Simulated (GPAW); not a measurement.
Consider LiB (P6_3/mmc).

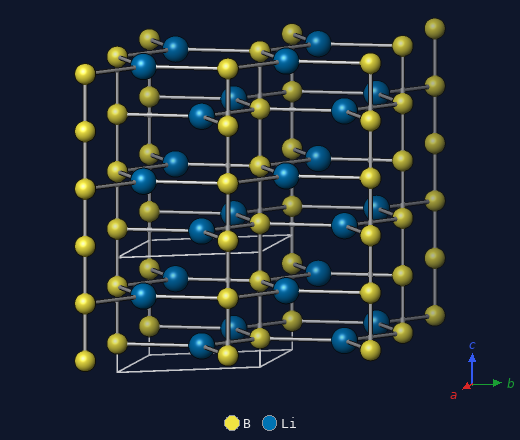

The structure (boron yellow, lithium blue). 2×2×3 cells are drawn. Some periodic images of atoms are drawn too.

```xyz
4
Lattice="4.0097 0.0000 0.0000 -2.0049 3.4725 0.0000 0.0000 0.0000 3.0954" Properties=species:S:1:pos:R:3 pbc="T T T"
B     0.0000    0.0000    2.3215
B     0.0000    0.0000    0.7738
Li    2.0049    1.1575    2.3215
Li    0.0000    2.3150    0.7738
```

Absorber: atom 1, with 2 B at 1.55 Å (linear, site symmetry -6m2). Method: GPAW, LDA, excited-electron core hole (neutral cell), 24-atom cell with 6.9 Å between holes, 4×4×4 k points, dipole transitions, Gaussian full width 0.9 eV up to 4 eV, rising linearly to 3.5 eV at 25 eV.

Where do the maxima of the B K edge fall?

Main maxima up to 24 eV above the zero (height): 0.9 eV (0.82), 4.5 eV (1.94), 7.7 eV (1.60), 11.6 eV (0.99) and 19.7 eV (1.12). A K edge sees empty p states on the absorber. The total-energy difference is 189.79 eV. One term is added: -5.56 eV, since the hole is spin-paired here and a spin-polarised one costs that much less in the free atom (computed apart). The photon energy is then 184.23 eV. The functional leaves an error in such absolute values: in the free atom LDA prices this hole 2.2 eV below PBE (computed apart), and PBE is itself good to a few eV.

The B K spectrum (energy from the lowest empty level; intensity scaled to a mean of 1 over the first 20 eV; polarised curves are means over the symmetry-equivalent atoms):

```tsv
E (eV)	isotropic	ε ⊥ c	ε ∥ c
-2.0	0.00	0.00	0.00
-0.5	0.07	0.11	0.00
1.0	0.82	1.20	0.06
2.5	0.90	1.27	0.16
4.0	1.68	2.11	0.81
5.5	1.53	1.89	0.82
7.0	1.40	1.54	1.13
8.5	1.31	1.27	1.39
10.0	0.65	0.70	0.55
11.5	0.99	1.10	0.76
13.0	0.80	0.76	0.89
14.5	0.52	0.51	0.53
16.0	0.59	0.45	0.87
17.5	0.91	0.68	1.38
19.0	1.10	0.92	1.46
20.5	1.10	0.92	1.46
22.0	0.95	0.75	1.37
23.5	0.85	0.57	1.41
25.0	0.90	0.52	1.67
26.5	0.84	0.49	1.53
28.0	0.66	0.46	1.06
29.5	0.52	0.49	0.58
```

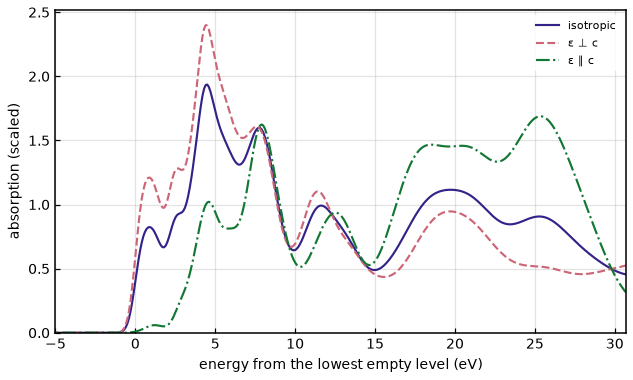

The B K edge.

The mesh is coarse (0.27 Å⁻¹ between points), so small maxima may be mesh ripples. The structure is a computed Materials Project entry and may be a hypothetical form.

Measured cost of the runs behind these results (GPAW, LDA, LiB, cutoff 500 eV), all on 4 MPI ranks of Arm Neoverse V2, shared host:

| run | atoms | k-mesh | spectrum's k-mesh | empty bands | core hole | wall time |
| --- | --- | --- | --- | --- | --- | --- |
| SCF | 4 | 7×7×8 | – | – | – | 8.2 s |
| core-level spectrum | 24 | 3×3×3 | 4×4×4 | 156 | XCH | 5.3 min |

[Banner, clock and machine lines of the logs are left out without a mark of their own.]

[Logs are printed without paths, hosts, clocks, repeated set-up lines and the standing remarks that a program may print on its own settings, such as how far it seeks lower states.]

[Hosts, paths, dates, database ids (printed as entryN), source tags and the programs' standing remarks are cut or masked in the printed files.]

[Lists of maxima count a maximum above −3 eV only where it reaches 4 % of the highest in the window and stands out from its surroundings by 2 % of it (1.5 % where it reaches 55 %); shoulders and weaker maxima are passed over, and of the rest the first, up to two pre-edge ones and the few strongest are named.]
